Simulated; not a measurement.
Consider ZrNiF6, space group Fm-3m.

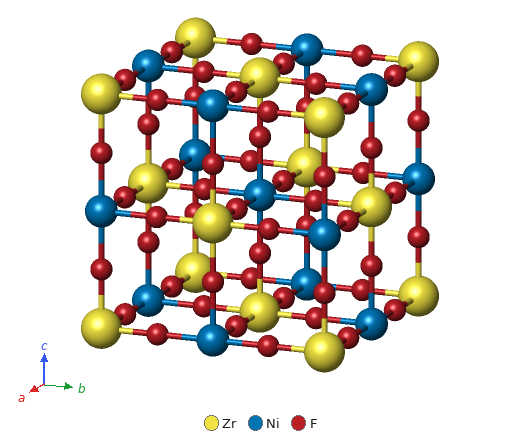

The structure (zirconium yellow, nickel blue, fluorine red). Some periodic images of atoms are drawn too.

Symmetry: Fm-3m, No. 225, cubic system. Conventional cell: a = 7.991 Å, b = 7.991 Å, c = 7.991 Å, α = 90.00°, β = 90.00°, γ = 90.00°. Zr has 6 F at 2.01 Å nearest. Nearest to Ni lie 6 F at 1.98 Å. Nearest to F lie 1 Ni at 1.98 Å and 1 Zr at 2.01 Å. Farther neighbours and most contacts between anions are not listed.

```
Zr Ni F
1.0
     0.00000    3.99556    3.99556
     3.99556    0.00000    3.99556
     3.99556    3.99556    0.00000
Zr Ni F
1 1 6
Cartesian
  0.0000 0.0000 0.0000
  3.9956 3.9956 3.9956
  2.0119 3.9956 3.9956
  5.9792 3.9956 3.9956
  3.9956 2.0119 3.9956
  3.9956 5.9792 3.9956
  3.9956 3.9956 2.0119
  3.9956 3.9956 5.9792
```

Level of theory: PBEsol with U = 6 eV on Ni d; plane-wave spin-polarised DFT, collinear, default PAW files, self-consistent single point. Run with cutoff 420 eV, 6×6×6 k-mesh, Fermi-Dirac occupations, smearing width 0.05 eV, initial order ferro +, supercell matrix ([1, 0, 0], [0, 1, 0], [0, 0, 1]), start orbitals atoms, PAW set soft 2, starting moments 0 2 0 0 0 0 0 0 μB. The run is spin-polarised. Functional: PBEsol with U = 6 eV on Ni d. The cell is a computed entry of a database, at its computed volume; whether it is the phase that this substance takes at low temperature was not checked, so the results belong to this structure alone.

Q: Give the site moment at this level of theory.

The site moments add up to 1.91 μB, near the cell's 2.00 μB; the rest lies between the atoms. Symmetry leaves 3 kinds of site among the 8 atoms, and equivalent atoms carry values of equal size. Of the site moment by atom, the largest in size is 1.76 μB, on Ni2.

Site moment by atom:

```csv
atom,site moment (μB)
Zr1,0.01
Ni2,1.76
F3,0.02
F4,0.02
F5,0.02
F6,0.02
F7,0.02
F8,0.02
```

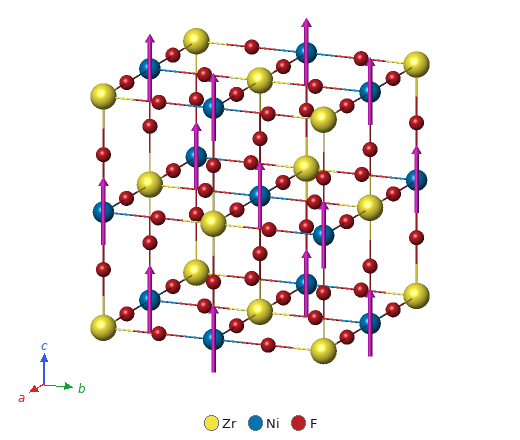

Site moment as arrows, the longest 1.76 μB. Up and down stand for the sign. Arrows give size and sign along the axis of quantisation, drawn up and down the page.

Measured cost: 6.4 s on 4 threads of Intel Xeon Platinum 8488C (Sapphire Rapids), shared host (SCF, PBEsol+U, spin-polarised, ZrNiF6, 8 atoms, k-mesh 6×6×6, cutoff 420 eV).

[Logs and program files are shortened in this print: banners, set-up blocks, solver, clock and traceback lines can be left out without a mark of their own.]

[Logs are printed without paths, hosts, clocks, repeated set-up lines and the standing remarks that a program may print on its own settings, such as how far it seeks lower states.]

[Hosts, paths, dates, database ids (printed as entryN), source tags and the programs' standing remarks are cut or masked in the printed files.]

[Where a cell is said to come from a database of computed structures, the database is the Materials Project.]
